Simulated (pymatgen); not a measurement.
# Sr₂Ti₂Sb₂OF₂ seen with X-rays and with neutrons

Sr₂Ti₂Sb₂OF₂ (space group I4/mmm, No. 139), a = 4.127 Å and c = 20.952 Å (computed by DFT). Both patterns were computed from this one structure by kinematic theory, for Cu Kα radiation (1.5418 Å) and neutrons of 2.41 Å (nuclear scattering alone). The axis Q = 4π sin θ/λ doesn’t depend on the wavelength, so lines of the same planes stand at the same place.

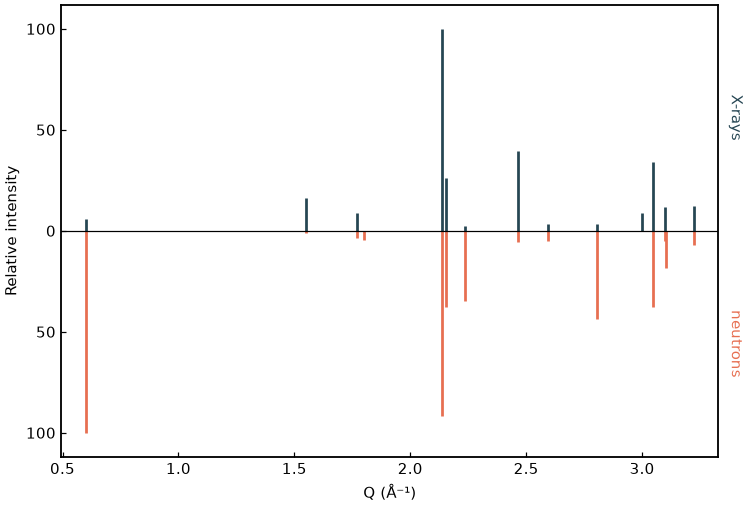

In the range that both cover, (105) (d = 2.940 Å) is the strongest line with X-rays and (002) (d = 10.476 Å) with neutrons. (002) goes from 6 % with X-rays to 100 % with neutrons. (114) goes from 40 % with X-rays to 6 % with neutrons. X-rays scatter from electrons, so Sb with 51 of them outweighs O with 8, and the atoms' scattering falls off towards high Q. Neutrons scatter from nuclei, without such a fall-off, and with scattering lengths that have nothing to do with the number of electrons: 5.6 fm for Sb, 7.0 fm for Sr, −3.4 fm for Ti, 5.7 fm for F and 5.8 fm for O. The negative sign of Ti means a phase opposite to that of the other nuclei. Both patterns are scaled to their strongest line in the range shown; lines under about 2 % are missing. The run says nothing on whether this crystal structure is the stable one.

Wall times of the underlying runs (pymatgen, Sr2Ti2Sb2OF2), all on 1 thread of Arm Neoverse V1, shared host:

| run | wall time |
| --- | --- |
| X-ray powder pattern | 1.4 s |
| neutron powder pattern | 1.4 s |
